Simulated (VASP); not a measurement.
**Pa: convergence with the plane-wave cutoff and PAW data sets**

Aim: find what the plane-wave cutoff and PAW data sets change for Pa, and what they cost. The series runs use PBEsol. The plane-wave cutoff tried: ENCUT = 150; ENCUT = 190; ENCUT = 230; ENCUT = 250; ENCUT = 290; ENCUT = 330; ENCUT = 400; ENCUT = 500. The PAW data sets tried: minimal 64: Pa; recommended 54: Pa; soft 64: Pa_s. The start is a cell from a database of measured crystal structures.

Calculated with VASP 6.6.1; PBEsol; plane waves and PAW (Pa), in the first sound run; inputs show where later runs differ.

**1. Starting point**

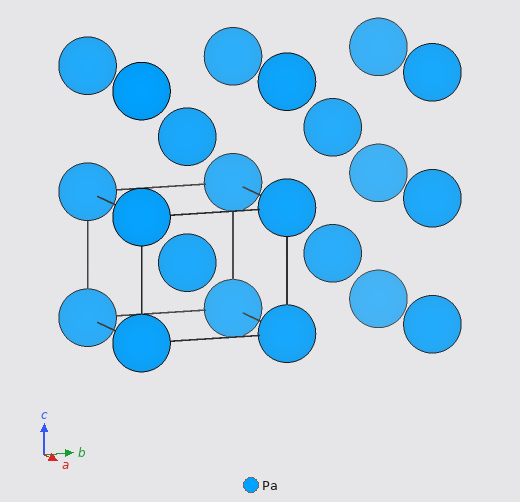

The starting structure, seen slightly off an axis (protactinium blue). 1×2×2 cells are drawn. This picture shows the conventional cell, with its axes. Some periodic images of atoms are drawn too.

**2. Plane-wave cutoff: ENCUT = 150**

The basis grows with ENCUT, and energy and stress both move with it. PBEsol restores the gradient expansion of exchange and is tuned for the cells of solids.

The input, INCAR:

```
SYSTEM = Pa
PREC = Accurate
ENCUT = 150
EDIFF = 1E-06
NELM = 100
ISMEAR = -1
SIGMA = 0.05
LREAL = .FALSE.
ALGO = Normal
GGA = PS
NBANDS = 12
LORBIT = 11
LWAVE = .FALSE.
LCHARG = .FALSE.
KPAR = 2
ISIF = 2
```

The input, POSCAR:

```
Pa
1.0
   -1.9625000000      1.9625000000      1.6190000000
    1.9625000000     -1.9625000000      1.6190000000
    1.9625000000      1.9625000000     -1.6190000000
Pa
1
Direct
    0.0000000000      0.0000000000      0.0000000000
```

The input, KPOINTS:

```
Automatic mesh
0
Gamma
9 9 9
0 0 0
```

Potentials, in the order of the species: Pa (PBE family, release 64).

On the command line:

```bash
mpirun -np 2 vasp_std
```

Output:

```text
[banner, memory and clock lines left out]
running    2 mpi-ranks, on    1 nodes
 distrk:  each k-point on    1 cores,    2 groups
 distr:  one band on    1 cores,    1 groups

 POSCAR found type information on POSCAR Pa
 POSCAR found :  1 types and       1 ions
|                                                                             |
|               ----> ADVICE to this user running VASP <----                  |
|                                                                             |
|     You enforced a specific xc type in the INCAR file but a different       |
|     [... a line on the potential file left out ...]
|     I HOPE YOU KNOW WHAT YOU ARE DOING!                                     |
|                                                                             |

 LDA part: xc-table for (Slater+PW92), standard interpolation
 POSCAR, INCAR and KPOINTS ok, starting setup
 FFT: planning ... GRIDC
 FFT: planning ... GRID_SOFT
 FFT: planning ... GRID
 WAVECAR not read
 entering main loop
       N       E                     dE             d eps       ncg     rms          rms(c)
DAV:   1     0.367651509516E+02    0.36765E+02   -0.26260E+03  1836   0.386E+02
DAV:   2    -0.710447319903E+01   -0.43870E+02   -0.42021E+02  1888   0.134E+02
DAV:   3    -0.965676973362E+01   -0.25523E+01   -0.24392E+01  2884   0.300E+01
DAV:   4    -0.970966087102E+01   -0.52891E-01   -0.52565E-01  2556   0.364E+00
DAV:   5    -0.971101718113E+01   -0.13563E-02   -0.13559E-02  2688   0.473E-01    0.288E+01
DAV:   6    -0.914470674014E+01    0.56631E+00   -0.14411E+00  2544   0.715E+00    0.148E+01
DAV:   7    -0.911402716734E+01    0.30680E-01   -0.41372E-01  2984   0.344E+00    0.318E+00
DAV:   8    -0.911077135121E+01    0.32558E-02   -0.12985E-01  2352   0.216E+00    0.786E-01
DAV:   9    -0.910788846016E+01    0.28829E-02   -0.39586E-02  2396   0.119E+00    0.357E-01
DAV:  10    -0.910711634732E+01    0.77211E-03   -0.40480E-03  2384   0.402E-01    0.356E-02
DAV:  11    -0.910712284603E+01   -0.64987E-05   -0.97860E-05  2872   0.545E-02    0.883E-03
DAV:  12    -0.910712250077E+01    0.34526E-06   -0.13800E-06  1940   0.725E-03
   1 F= -.91071225E+01 E0= -.90987211E+01  d E =-.168028E-01
```

Elapsed: 3.4 s, on 2 MPI ranks of AMD EPYC 7R43, shared host; peak memory 0.16 GiB; 5.7 s of CPU time.

The logs omit lines about the potential files and the build; timing stands in the text.

From OUTCAR (step 2):

```text
ion  position               nearest neighbor table
   1  0.000  0.000  0.000-

  LATTYP: Found a body centered tetragonal cell.
 ALAT       =     3.9250000000
 C/A-ratio  =     0.8249681529

 Subroutine GETGRP returns: Found 16 space group operations
 (whereof 16 operations were pure point group operations)

The static configuration has the point symmetry D_4h.

 Found     75 irreducible k-points:

   k-points           NKPTS =     75   k-points in BZ     NKDIM =     75   number of bands    NBANDS=     12

   dimension x,y,z NGX =    14 NGY =   14 NGZ =   14
   dimension x,y,z NGXF=    28 NGYF=   28 NGZF=   28

   ENCUT  =  150.0 eV  11.02 Ry    3.32 a.u.   3.21  3.21  3.21*2*pi/ulx,y,z

   NELECT =      13.0000    total number of electrons

 k-points in reciprocal lattice and weights: Automatic mesh
   0.00000000  0.00000000  0.00000000       0.001
   0.11111111  0.00000000 -0.00000000       0.011
   0.22222222  0.00000000 -0.00000000       0.011
   0.33333333  0.00000000  0.00000000       0.011
   0.44444444  0.00000000 -0.00000000       0.011
   0.11111111  0.11111111 -0.00000000       0.011
   0.22222222  0.11111111 -0.00000000       0.022
   0.33333333  0.11111111 -0.00000000       0.022
   0.44444444  0.11111111  0.00000000       0.022
[...]
-0.44444444  0.44444444  0.44444444       0.005
  -0.44444444 -0.44444444  0.44444444       0.003

 average (electrostatic) potential at core
       1 -84.1365

 E-fermi :  12.8510

 k-point     1 :       0.0000    0.0000    0.0000
  band No.  band energies     occupation
    ...
      4      -3.7930      2.00000
      5       8.0654      2.00000
      6      12.5206      1.99731
      7      12.6265      1.97780
      8      12.6265      1.97780
      9      14.4505      0.00000
     10      15.2380      0.00000
     11      15.2383      0.00000
     12      15.4448      0.00000

 k-point     2 :       0.1111    0.0000   -0.0000
  band No.  band energies     occupation
    ...
      3      -4.3831      2.00000
      4      -4.0783      2.00000
      5       8.9000      2.00000
      6      12.1697      2.00000
      7      12.2694      1.99998
      8      13.0501      0.03664
      9      13.8160      0.00000
     10      14.5384      0.00000
     11      14.9750      0.00000
     12      15.1829      0.00000

 k-point     3 :       0.2222    0.0000   -0.0000
  band No.  band energies     occupation
    ...
      3      -4.7503      2.00000
      4      -4.3030      2.00000
      5      10.0670      2.00000
      6      11.6759      2.00000
      7      12.5620      1.99385
      8      13.3205      0.00017
      9      13.5761      0.00000
     10      14.6040      0.00000
     11      15.1227      0.00000
     12      15.2861      0.00000

  Total       -8.2468444     -8.2468444     -9.2298452      0.0000000     -0.0000000      0.0000000
  in kB     -529.7515193   -529.7515193   -592.8964209      0.0000000     -0.0000000      0.0000000
  external PRESSURE =    -550.7998198 kB  Pullay stress =       0.0000000 kB

  energy-cutoff  :      150.00
  volume of cell :       24.94
      direct lattice vectors                 reciprocal lattice vectors
    -1.962500000  1.962500000  1.619000000     0.000000000  0.254777070  0.308832613
     1.962500000 -1.962500000  1.619000000     0.254777070  0.000000000  0.308832613
     1.962500000  1.962500000 -1.619000000     0.254777070  0.254777070  0.000000000

 POSITION                                       TOTAL-FORCE (eV/Angst)
 -----------------------------------------------------------------------------------
      0.00000      0.00000      0.00000        -0.000000     -0.000000      0.000000
 -----------------------------------------------------------------------------------
    total drift:                               -0.000000     -0.000000     -0.000000

  FREE ENERGIE OF THE ION-ELECTRON SYSTEM (eV)
  ---------------------------------------------------
  free  energy   TOTEN  =        -9.1071225008 eV

  energy  without entropy=       -9.0903196521  energy(sigma->0) =       -9.09872108

 total charge
# of ion       s       p       d       f       tot
--------------------------------------------------
    1        2.236   5.771   1.944   1.350  11.300

[... 3 further parts left out ...]
```

This run has no spin polarisation. Its electron count is odd, so without a moment it is a metal by construction. The k-mesh is coarse for a metal. The PAW data sets were made with PBE, which is usual practice but a small mismatch for other functionals.

This step gave:

* SCF cycles: 12
* electrons: 13
* bands: 12
* irreducible k-points: 75
* symmetry operations: 16
* free energy (TOTEN): -9.107 eV
* energy at zero smearing: -9.099 eV
* Fermi energy: 12.85 eV
* pressure: -55.08 GPa
* metallic: yes

The series starts at -9.0987 eV an atom and -55.08 GPa, after 12 cycles in 3.4 s.

**3. Plane-wave cutoff: ENCUT = 190**

Changes to INCAR since step 2:

```diff
@@ -2,3 +2,3 @@
 PREC = Accurate
-ENCUT = 150
+ENCUT = 190
 EDIFF = 1E-06
```

POSCAR is that of step 2.

KPOINTS is that of step 2.

On the command line:

```bash
mpirun -np 2 vasp_std
```

Output:

```text
[banner, memory and clock lines left out]
running    2 mpi-ranks, on    1 nodes
[...]
[... a notice as in an earlier step ...]

 LDA part: xc-table for (Slater+PW92), standard interpolation
 POSCAR, INCAR and KPOINTS ok, starting setup
[...]
entering main loop
       N       E                     dE             d eps       ncg     rms          rms(c)
DAV:   1     0.546863356266E+02    0.54686E+02   -0.29515E+03  1824   0.484E+02
DAV:   2    -0.617126246083E+01   -0.60858E+02   -0.58183E+02  1940   0.168E+02
DAV:   3    -0.102696764270E+02   -0.40984E+01   -0.39036E+01  2848   0.431E+01
DAV:   4    -0.103741332800E+02   -0.10446E+00   -0.10380E+00  2664   0.675E+00
[...]
DAV:  10    -0.101383796632E+02   -0.60940E-06   -0.52008E-04  2640   0.164E-01    0.452E-02
DAV:  11    -0.101383640862E+02    0.15577E-04   -0.89779E-05  2584   0.733E-02    0.275E-03
DAV:  12    -0.101383632081E+02    0.87812E-06   -0.19256E-06  2224   0.997E-03
   1 F= -.10138363E+02 E0= -.10127852E+02  d E =-.210222E-01
```

The job ended after 3.6 s (2 MPI ranks; peak memory 0.16 GiB; 6.1 s of CPU time).

From OUTCAR (step 3):

```text
  Total       -1.4458461     -1.4458461     -1.6180712      0.0000000     -0.0000000      0.0000000
  in kB      -92.8766347    -92.8766347   -103.9398389      0.0000000     -0.0000000      0.0000000
  external PRESSURE =     -96.5643694 kB  Pullay stress =       0.0000000 kB

 POSITION                                       TOTAL-FORCE (eV/Angst)
 -----------------------------------------------------------------------------------
      0.00000      0.00000      0.00000         0.000000     -0.000000      0.000000
 -----------------------------------------------------------------------------------
    total drift:                                0.000000     -0.000000      0.000000

  FREE ENERGIE OF THE ION-ELECTRON SYSTEM (eV)
  ---------------------------------------------------
  free  energy   TOTEN  =       -10.1383632081 eV

  energy  without entropy=      -10.1173410113  energy(sigma->0) =      -10.12785211

[... 1 part as in an earlier step ...]

[... 2 further parts left out ...]
[key lines of the parts left out:]
E-fermi :  12.6195
```

Against the run before the energy moves by -1029.13 meV an atom and the pressure by +45.42 GPa, after 12 cycles in 3.6 s.

**4. Plane-wave cutoff: ENCUT = 230**

Changes to INCAR since step 3:

```diff
@@ -2,3 +2,3 @@
 PREC = Accurate
-ENCUT = 190
+ENCUT = 230
 EDIFF = 1E-06
```

POSCAR is that of step 3.

KPOINTS is that of step 3.

On the command line:

```bash
mpirun -np 2 vasp_std
```

Output:

```text
[... set-up lines as in an earlier step ...]
 entering main loop
       N       E                     dE             d eps       ncg     rms          rms(c)
DAV:   1     0.669910353220E+02    0.66991E+02   -0.32424E+03  1808   0.571E+02
DAV:   2    -0.471804813752E+01   -0.71709E+02   -0.68602E+02  1984   0.194E+02
DAV:   3    -0.101589298167E+02   -0.54409E+01   -0.51884E+01  2616   0.540E+01
DAV:   4    -0.104137854118E+02   -0.25486E+00   -0.25169E+00  2880   0.116E+01
[...]
DAV:  10    -0.102029205907E+02   -0.16237E-04   -0.25011E-04  2708   0.131E-01    0.395E-02
DAV:  11    -0.102029091835E+02    0.11407E-04   -0.56730E-05  2708   0.657E-02    0.409E-03
DAV:  12    -0.102029087115E+02    0.47203E-06   -0.11450E-06  1816   0.967E-03
   1 F= -.10202909E+02 E0= -.10192407E+02  d E =-.210040E-01
```

Elapsed: 4.8 s, on 2 MPI ranks; peak memory 0.16 GiB.

From OUTCAR (step 4):

```text
  Total       -0.6487148     -0.6487148     -0.9396830      0.0000000     -0.0000000      0.0000000
  in kB      -41.6714145    -41.6714145    -60.3623012      0.0000000     -0.0000000      0.0000000
  external PRESSURE =     -47.9017101 kB  Pullay stress =       0.0000000 kB

 POSITION                                       TOTAL-FORCE (eV/Angst)
 -----------------------------------------------------------------------------------
      0.00000      0.00000      0.00000         0.000000      0.000000      0.000000
 -----------------------------------------------------------------------------------
    total drift:                                0.000000      0.000000     -0.000000

  FREE ENERGIE OF THE ION-ELECTRON SYSTEM (eV)
  ---------------------------------------------------
  free  energy   TOTEN  =       -10.2029087115 eV

  energy  without entropy=      -10.1819046676  energy(sigma->0) =      -10.19240669

[... 1 part as in an earlier step ...]

[... 2 further parts left out ...]
[key lines of the parts left out:]
E-fermi :  12.6136
```

Against the run before the energy moves by -64.55 meV an atom and the pressure by +4.87 GPa, after 12 cycles in 4.8 s.

**5. Plane-wave cutoff: ENCUT = 250**

Changes to INCAR since step 4:

```diff
@@ -2,3 +2,3 @@
 PREC = Accurate
-ENCUT = 230
+ENCUT = 250
 EDIFF = 1E-06
```

POSCAR is that of step 4.

KPOINTS is that of step 4.

On the command line:

```bash
mpirun -np 2 vasp_std
```

Output:

```text
[... set-up lines as in an earlier step ...]
 entering main loop
       N       E                     dE             d eps       ncg     rms          rms(c)
DAV:   1     0.728549275439E+02    0.72855E+02   -0.34056E+03  1808   0.619E+02
DAV:   2    -0.382218570956E+01   -0.76677E+02   -0.73501E+02  1992   0.199E+02
DAV:   3    -0.101214687044E+02   -0.62993E+01   -0.59598E+01  2588   0.595E+01
DAV:   4    -0.104141688217E+02   -0.29270E+00   -0.28510E+00  3024   0.122E+01
[...]
DAV:  10    -0.102003252788E+02    0.28074E-05   -0.24584E-04  2724   0.134E-01    0.406E-02
DAV:  11    -0.102003175675E+02    0.77114E-05   -0.53846E-05  2752   0.662E-02    0.488E-03
DAV:  12    -0.102003175189E+02    0.48554E-07   -0.12436E-06  1872   0.101E-02
   1 F= -.10200318E+02 E0= -.10189813E+02  d E =-.210085E-01
```

Wall time 6.2 s (2 MPI ranks); peak memory 0.18 GiB; 11 s of CPU time.

OUTCAR, selected parts (step 5):

```text
  Total       -0.6378013     -0.6378013     -0.9207857      0.0000000      0.0000000      0.0000000
  in kB      -40.9703649    -40.9703649    -59.1483943      0.0000000      0.0000000      0.0000000
  external PRESSURE =     -47.0297081 kB  Pullay stress =       0.0000000 kB

 POSITION                                       TOTAL-FORCE (eV/Angst)
 -----------------------------------------------------------------------------------
      0.00000      0.00000      0.00000        -0.000000     -0.000000      0.000000
 -----------------------------------------------------------------------------------
    total drift:                                0.000000     -0.000000      0.000000

  FREE ENERGIE OF THE ION-ELECTRON SYSTEM (eV)
  ---------------------------------------------------
  free  energy   TOTEN  =       -10.2003175189 eV

  energy  without entropy=      -10.1793089992  energy(sigma->0) =      -10.18981326

[... 1 part as in an earlier step ...]

[... 2 further parts left out ...]
[key lines of the parts left out:]
E-fermi :  12.6121
```

Against the run before the energy moves by +2.59 meV an atom and the pressure by +0.09 GPa, after 12 cycles in 6.2 s.

**6. Plane-wave cutoff: ENCUT = 290**

Changes to INCAR since step 5:

```diff
@@ -2,3 +2,3 @@
 PREC = Accurate
-ENCUT = 250
+ENCUT = 290
 EDIFF = 1E-06
```

POSCAR is that of step 5.

KPOINTS is that of step 5.

On the command line:

```bash
mpirun -np 2 vasp_std
```

Output:

```text
[... set-up lines as in an earlier step ...]
 entering main loop
       N       E                     dE             d eps       ncg     rms          rms(c)
DAV:   1     0.785001295284E+02    0.78500E+02   -0.37469E+03  1816   0.708E+02
DAV:   2    -0.396033877679E+01   -0.82460E+02   -0.78927E+02  2056   0.210E+02
DAV:   3    -0.100549449007E+02   -0.60946E+01   -0.58060E+01  2524   0.634E+01
DAV:   4    -0.104094466307E+02   -0.35450E+00   -0.34698E+00  3064   0.135E+01
[...]
DAV:  10    -0.101955455287E+02    0.20836E-05   -0.26936E-04  2744   0.147E-01    0.382E-02
DAV:  11    -0.101955370942E+02    0.84344E-05   -0.60559E-05  2784   0.738E-02    0.594E-03
DAV:  12    -0.101955369955E+02    0.98698E-07   -0.15167E-06  1916   0.116E-02
   1 F= -.10195537E+02 E0= -.10185009E+02  d E =-.210561E-01
```

Run time: 6 s. Hardware: 2 MPI ranks; peak memory 0.19 GiB; 11 s of CPU time.

Parts of OUTCAR (step 6):

```text
  Total       -0.6601442     -0.6601442     -0.9437737      0.0000000     -0.0000000      0.0000000
  in kB      -42.4056040    -42.4056040    -60.6250722      0.0000000     -0.0000000      0.0000000
  external PRESSURE =     -48.4787601 kB  Pullay stress =       0.0000000 kB

 POSITION                                       TOTAL-FORCE (eV/Angst)
 -----------------------------------------------------------------------------------
      0.00000      0.00000      0.00000         0.000000      0.000000      0.000000
 -----------------------------------------------------------------------------------
    total drift:                                0.000000     -0.000000      0.000000

  FREE ENERGIE OF THE ION-ELECTRON SYSTEM (eV)
  ---------------------------------------------------
  free  energy   TOTEN  =       -10.1955369955 eV

  energy  without entropy=      -10.1744808922  energy(sigma->0) =      -10.18500894

[... 1 part as in an earlier step ...]

[... 2 further parts left out ...]
[key lines of the parts left out:]
E-fermi :  12.6074
```

Against the run before the energy moves by +4.80 meV an atom and the pressure by -0.14 GPa, after 12 cycles in 6 s.

**7. Plane-wave cutoff: ENCUT = 330**

Changes to INCAR since step 6:

```diff
@@ -2,3 +2,3 @@
 PREC = Accurate
-ENCUT = 290
+ENCUT = 330
 EDIFF = 1E-06
```

POSCAR is that of step 6.

KPOINTS is that of step 6.

On the command line:

```bash
mpirun -np 2 vasp_std
```

Output:

```text
[... set-up lines as in an earlier step ...]
 entering main loop
       N       E                     dE             d eps       ncg     rms          rms(c)
DAV:   1     0.856918955124E+02    0.85692E+02   -0.39694E+03  1808   0.767E+02
DAV:   2    -0.210906771600E+01   -0.87801E+02   -0.84461E+02  1952   0.218E+02
DAV:   3    -0.992669877216E+01   -0.78176E+01   -0.74522E+01  2580   0.710E+01
DAV:   4    -0.104092128189E+02   -0.48251E+00   -0.45390E+00  3092   0.160E+01
[...]
DAV:  10    -0.101980475731E+02    0.17905E-05   -0.21042E-04  2656   0.133E-01    0.296E-02
DAV:  11    -0.101980417282E+02    0.58448E-05   -0.39857E-05  2756   0.616E-02    0.551E-03
DAV:  12    -0.101980416246E+02    0.10363E-06   -0.11220E-06  1720   0.107E-02
   1 F= -.10198042E+02 E0= -.10187489E+02  d E =-.211051E-01
```

Run time: 7.2 s. Hardware: 2 MPI ranks; peak memory 0.21 GiB.

From OUTCAR (step 7):

```text
  Total       -0.6460300     -0.6460300     -0.9288765      0.0000000      0.0000000      0.0000000
  in kB      -41.4989490    -41.4989490    -59.6681247      0.0000000      0.0000000      0.0000000
  external PRESSURE =     -47.5553409 kB  Pullay stress =       0.0000000 kB

  FREE ENERGIE OF THE ION-ELECTRON SYSTEM (eV)
  ---------------------------------------------------
  free  energy   TOTEN  =       -10.1980416246 eV

  energy  without entropy=      -10.1769365684  energy(sigma->0) =      -10.18748910

[... 2 parts as in an earlier step ...]

[... 2 further parts left out ...]
[key lines of the parts left out:]
E-fermi :  12.6042
```

Against the run before the energy moves by -2.48 meV an atom and the pressure by +0.09 GPa, after 12 cycles in 7.2 s.

[end of part 1 of 2]

[Lines on the potential files, build, host, timing and source positions are cut from VASP's logs without a mark.]

[Logs are printed without paths, hosts, clocks, repeated set-up lines and the standing remarks that a program may print on its own settings, such as how far it seeks lower states.]

[Hosts, paths, dates, database ids (printed as entryN), source tags and the programs' standing remarks are cut or masked in the printed files.]

[A measured line is paired with the nearest computed mode of its activity, which favours agreement.]

[In band tables of VASP the shares of atoms and orbitals are scaled to a sum of 1 inside the atoms' spheres.]
